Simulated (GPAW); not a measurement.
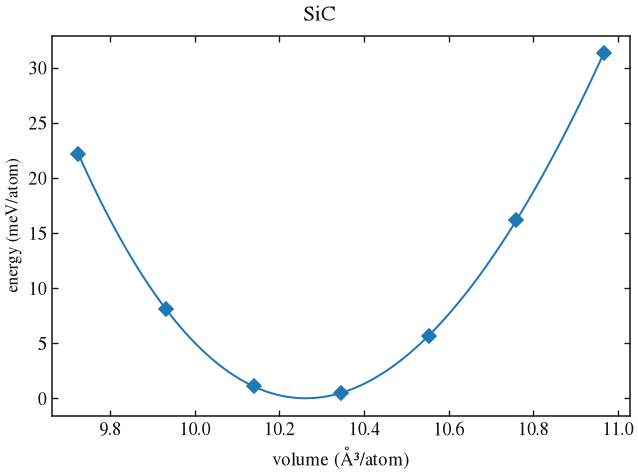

Plotted: energy against volume for SiC, space group F-43m (No. 216).

Cell as given: a = 3.082 Å, b = 3.082 Å, c = 3.082 Å, α = 60.00°, β = 60.00°, γ = 60.00°; 2 atoms.

How it was computed, with GPAW 26.7.0: PAW DFT in plane waves, on a grid or in atomic orbitals, no spin polarisation; energies at scaled volumes of the given cell, shape and fractions fixed, counted from the fit's minimum, third-order Birch-Murnaghan fit. Level: rSCAN with D4.

| setting | value |
| --- | --- |
| k mesh | 10×10×10 |
| occupations | Fermi–Dirac |
| smearing width | 0.05 eV |
| potentials | GPAW PAW data sets (gpaw data 1.2.1) |
| wave cutoff | 800 eV |
| program settings | basis pw |

**Give the fitted equation-of-state parameters.**

A third-order Birch–Murnaghan fit gives V0 = 10.26 Å³/atom, B0 = 231 GPa and B′ = 4.0.

Note: the fit and the printed pressures don't fully agree, or the minimum lies near the end of the range.

Run time: the rSCAN+D4 equation of state behind this (2 atoms in its input) needed 4.4 min of wall time on one thread of Arm Neoverse V1. The host was shared, so the time is rough.
